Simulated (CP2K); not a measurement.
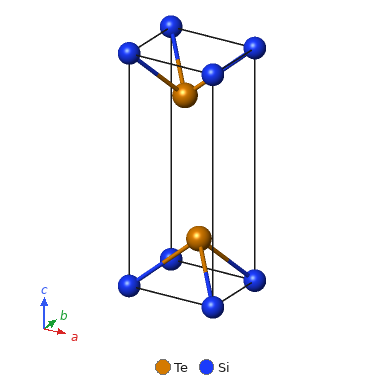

System: SiTe₂, space group P-3m1 (No. 164). The picture shows the conventional cell.

Starting cell:
```xyz
3
Lattice="3.8005 0.0000 0.0000 -1.9002 3.2913 0.0000 0.0000 0.0000 7.0791" Properties=species:S:1:pos:R:3 pbc="T T T"
Te    1.9002    1.0971    1.6041
Te    0.0000    2.1942    5.4750
Si    0.0000    0.0000    0.0000
```

Method: DFT in Gaussian orbitals with a plane-wave density, no spin polarisation; energies at scaled volumes of the given cell, shape and fractions fixed, counted from the fit's minimum, third-order Birch-Murnaghan fit (CP2K 2026.2). Level: PBEsol.

- k mesh: 8×8×4
- occupations: Fermi–Dirac
- smearing width: 0.05 eV
- potentials: GTH PBE with UZH TZVP basis
- density cutoff: 6123 eV
- program settings: ngrids 5, basis sets Te TZVP-MOLOPT-PBE-GTH-q6, basis sets Si TZVP-MOLOPT-PBE-GTH-q4, cutoff ry 450 Ry, rel cutoff ry 60 Ry

Describe the result: the energy and pressure against volume. The volume takes the values 27.75, 28.34, 28.93, 29.52, 30.11, 30.70, 31.29 Å³/atom.

A third-order Birch–Murnaghan fit gives V0 = 29.64 Å³/atom, B0 = 55.3 GPa and B′ = 4.5. The energy is 23.60 meV/atom at volume 27.75 Å³/atom and 14.28 meV/atom at 31.29 Å³/atom; the lowest computed point is at volume 29.52 Å³/atom (0.09 meV/atom), in a single well. The pressure falls from 4.24 GPa at volume 27.75 Å³/atom to −2.64 GPa at 31.29 Å³/atom, and changes sign near 29.64 Å³/atom.

```tsv
volume (Å³/atom)	energy (meV/atom)	pressure (GPa)
27.75	23.60	4.24
28.34	10.76	2.76
28.93	3.11	1.43
29.52	0.09	0.23
30.11	1.23	-0.83
30.70	6.09	-1.79
31.29	14.28	-2.64
```

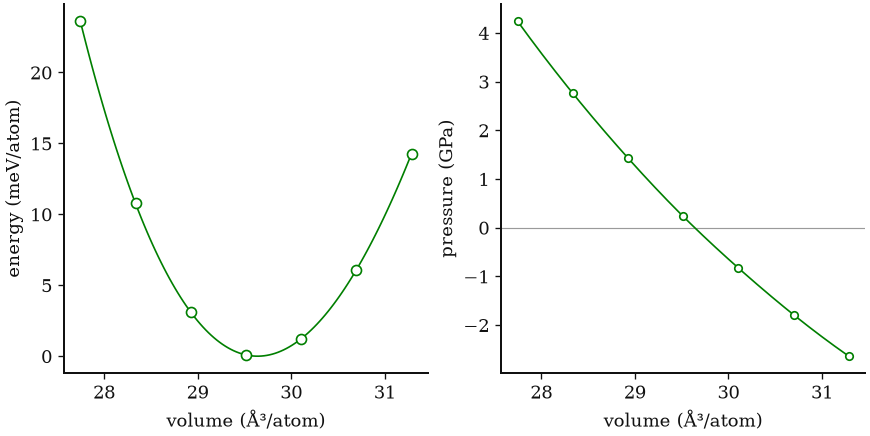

Note: shape and atomic fractions are frozen while scaling, which makes layered, chain and framework solids too stiff.

The PBEsol equation of state behind this (3 atoms in its input) took 79 s on one thread of Arm Neoverse V2. The host was shared with other jobs, which can slow a run.
